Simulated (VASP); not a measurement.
# Lattice of MnSb across functionals and dispersion corrections, part 3 of 3

Aim: relax MnSb at several levels and hold each cell against experiment. LASPH is on for some levels and off for others; the table marks which. The start is a cell from a database of measured crystal structures.

VASP 6.6.1, plane waves and PAW; the level of theory is named at each step.

Still holding for the runs below: The magnetic state follows from one typed start and may not be the lowest. The k-mesh is coarse for a metal.

So far. Step 3 (Relaxation with LDA): It ends at 16.62 Å³/atom, -22.0 % from the start, with 0.05 GPa left. The conventional cell has a = 4.036 and c = 4.713 Å. The moments are lost on the way, which shrinks a magnet's cell; a magnetic solution may have been missed. That is far more than a functional's usual error. Step 4 (Relaxation with r2SCAN): It ends at 21.45 Å³/atom, +0.7 % from the start, with -0.07 GPa left. The conventional cell has a = 4.151 and c = 5.747 Å. The largest moment is 3.79 μB.

**5. Relaxation with PBE + D3(BJ)**

This step: PBE with D3(BJ), spin-polarised from a ferromagnetic start; plane waves and PAW (Mn_pv, Sb) (VASP 6.6.1).

A dispersion term adds the long-range attraction that semilocal functionals lack. D3 with Becke-Johnson damping keeps a finite attraction at short range.

INCAR

```
SYSTEM = MnSb
PREC = Accurate
ENCUT = 520
EDIFF = 1E-06
NELM = 100
ISMEAR = -1
SIGMA = 0.05
LREAL = .FALSE.
ALGO = Normal
GGA = PE
IVDW = 12
NBANDS = 26
ISPIN = 2
MAGMOM = 4 4 0 0
LMAXMIX = 4
LORBIT = 11
LWAVE = .FALSE.
LCHARG = .FALSE.
KPAR = 2
IBRION = 2
NSW = 60
ISIF = 3
EDIFFG = -0.01
```

POSCAR

```
MnSb
1.0
    4.1200000000      0.0000000000      0.0000000000
   -2.0600000000      3.5680246636      0.0000000000
    0.0000000000      0.0000000000      5.7950000000
Mn Sb
2 2
Direct
    0.0000000000      0.0000000000      0.0000000000
    0.0000000000      0.0000000000      0.5000000000
    0.3333333333      0.6666666667      0.2500000000
    0.6666666667      0.3333333333      0.7500000000
```

KPOINTS

```
Automatic mesh
0
Gamma
6 6 4
0 0 0
```

Potentials, in the order of the species: Mn_pv and Sb (PBE family, release 64).

Started as:

```console
$ mpirun -np 2 vasp_std
```

What it wrote:

```text
[... set-up lines as in an earlier step ...]
 entering main loop
       N       E                     dE             d eps       ncg     rms          rms(c)
[... 15 cycles as in an earlier step ...]
   1 F= -.27908669E+02 E0= -.27900972E+02  d E =-.279087E+02  mag=     6.6714
[...]
2 F= -.28060610E+02 E0= -.28048212E+02  d E =-.151941E+00  mag=     5.9441
[...]
3 F= -.28060609E+02 E0= -.28048210E+02  d E =-.151940E+00  mag=     5.9439
[...]
4 F= -.28061022E+02 E0= -.28048522E+02  d E =-.412743E-03  mag=     5.9460
[...]
5 F= -.28061161E+02 E0= -.28048490E+02  d E =-.551759E-03  mag=     5.9483
[...]
reached required accuracy - stopping structural energy minimisation
```

Wall time 59 s (2 MPI ranks of Intel Xeon 6975P-C (Granite Rapids), shared host); peak memory 0.59 GiB.

From OUTCAR (step 5):

```text
 Edisp (eV)   -1.74816

 Edisp (eV)   -1.74714

  Total      -0.00257    -0.00257     0.01651     0.00000     0.00000     0.00000
  in kB      -0.05376    -0.05376     0.34479     0.00000     0.00000     0.00000
  external pressure =        0.08 kB  Pullay stress =        0.00 kB

 POSITION                                       TOTAL-FORCE (eV/Angst)
 -----------------------------------------------------------------------------------
      0.00000      0.00000      0.00000        -0.000000     -0.000000     -0.000000
      0.00000      0.00000      2.76409        -0.000000     -0.000000     -0.000000
     -0.00000      2.31107      1.38204         0.000000     -0.000000     -0.000000
      2.00144      1.15553      4.14613        -0.000000      0.000000      0.000000
 -----------------------------------------------------------------------------------
    total drift:                                0.000000     -0.000000      0.000000

  FREE ENERGIE OF THE ION-ELECTRON SYSTEM (eV)
  ---------------------------------------------------
  free  energy   TOTEN  =       -28.0611607702 eV

  energy  without entropy=      -28.0358193178  energy(sigma->0) =      -28.04849004

 magnetization (x)
# of ion       s       p       d       tot
------------------------------------------
    1        0.032   0.028   2.953   3.013
    2        0.032   0.028   2.953   3.013
    3       -0.001  -0.119   0.006  -0.114
    4       -0.001  -0.119   0.006  -0.114
--------------------------------------------------
tot          0.061  -0.181   5.918   5.798

[... 2 parts as in an earlier step ...]

[... 2 further parts left out ...]
[key lines of the parts left out:]
E-fermi :   9.1041
```

Step by step:

```csv
step,energy less that of the first step (eV),largest force (eV/Å),pressure (GPa),volume (Å³)
1,0.0000,0.0000,-5.40,85.19
2,-0.1519,0.0000,0.03,76.64
3,-0.1519,0.0000,0.07,76.63
4,-0.1524,0.0000,0.05,76.67
5,-0.1525,0.0000,0.01,76.71
```

```
conventional cell, symmetrised  before  after   change
                         a (Å)   4.120  4.003   -2.8 %
                         b (Å)   4.120  4.003   -2.8 %
                         c (Å)   5.795  5.528   -4.6 %
              volume (Å³/atom)   21.30  19.18  -10.0 %
```

Final coordinates:

```xyz
4
Lattice="4.0029 0.0000 0.0000 -2.0014 3.4666 0.0000 0.0000 0.0000 5.5282" Properties=species:S:1:pos:R:3 pbc="T T T"
Mn    0.0000    0.0000    0.0000
Mn    0.0000    0.0000    2.7641
Sb    0.0000    2.3111    1.3820
Sb    2.0014    1.1555    4.1461
```

Spin moment in the PAW sphere by atom:

```
atom  spin moment in the PAW sphere (μB)
 Mn1                                3.01
 Mn2                                3.01
 Sb3                               -0.11
 Sb4                               -0.11
```

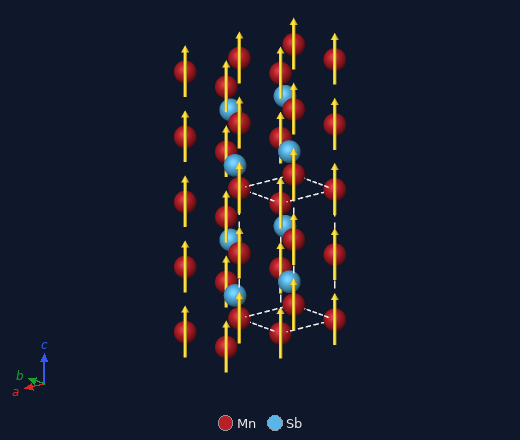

Spin moment in the PAW sphere as arrows, the longest 3.01 μB. Up and down stand for the sign. Arrows give size and sign along the axis of quantisation, drawn up and down the page. 2×1×2 cells are drawn. Some periodic images of atoms are drawn too.

It ends at 19.18 Å³/atom, -10.0 % from the start, with 0.01 GPa left. The conventional cell has a = 4.003 and c = 5.528 Å. The largest moment is 3.01 μB. Against plain PBE, the dispersion term moves a by -2.3 % and c by -1.7 %.

**6. The cells as a table**

This step: relaxed cells at several levels; plane waves and PAW (VASP 6.6.1).

Derived from the runs above.

Lengths are those of the conventional cell; cost is the wall time of each run, as given at its step, times its ranks, without the set-up around it; LASPH differs between rows, which moves results and costs too. Results by level, by row:

```csv
level,volume (Å³/atom),change from the start (%),a (Å),c (Å),largest site moment (μB),cost (core minutes),LASPH
PBE,20.47,-3.9,4.099,5.626,3.28,2.6,off
LDA,16.62,-22,4.036,4.713,0,5.63,off
r2SCAN,21.45,0.7,4.151,5.747,3.794,8.37,on
PBE + D3(BJ),19.18,-10,4.003,5.528,3.013,1.97,off
```

**7. What came out**

- volume, PBE: 20.47 Å³/atom
- volume, LDA: 16.62 Å³/atom
- volume, r2SCAN: 21.45 Å³/atom
- volume, PBE + D3(BJ): 19.18 Å³/atom

What this shows: For MnSb the levels give volumes between 16.62 Å³/atom (LDA) and 21.45 Å³/atom (r2SCAN), a spread of 29.0 %, while the cost of the finished runs spans a factor of 4.3. Against the volume of the start, a cell from experiment, r2SCAN comes nearest (+0.7 %) and LDA lies farthest (-22.0 %); thermal expansion is in that cell alone. Within 2 % of it: r2SCAN. The costs hold the number of ionic steps as well as the price of the functional. Against the listed lengths the levels give a from -2.8 % to +0.8 % and c from -18.7 % to -0.8 %. LDA ended without moments and the others with them, so the comparison mixes magnetic states. Adding D3(BJ) to PBE changes the volume by -6.3 % (a by -2.3 % and c by -1.7 %). Within 0.02 Å all end in space group P6_3/mmc; the runs can't lower the symmetry of the start. The k-sampling is coarse for a metal, so the Fermi level, moments, pressures and the shape of the cell carry errors. Only the typed magnetic starts were tried, so the magnetic ground state may differ and with it the other results. LASPH is on for some levels and off for others, so differences between them are not the functional's alone. The largest site moment differs between levels, from 0.00 μB (LDA) to 3.79 μB (r2SCAN); larger moments and larger volumes go together in magnets, so the two can't be judged apart. Each is a single relaxation on the plane waves of the start cell, so larger changes of volume carry a basis-set error that was not tested here. Zero-point and thermal expansion are not included.

[Lines on the potential files, build, host, timing and source positions are cut from VASP's logs without a mark.]

[Logs are printed without paths, hosts, clocks, repeated set-up lines and the standing remarks that a program may print on its own settings, such as how far it seeks lower states.]

[Hosts, paths, dates, database ids (printed as entryN), source tags and the programs' standing remarks are cut or masked in the printed files.]

[A measured line is paired with the nearest computed mode of its activity, which favours agreement.]

[In band tables of VASP the shares of atoms and orbitals are scaled to a sum of 1 inside the atoms' spheres.]
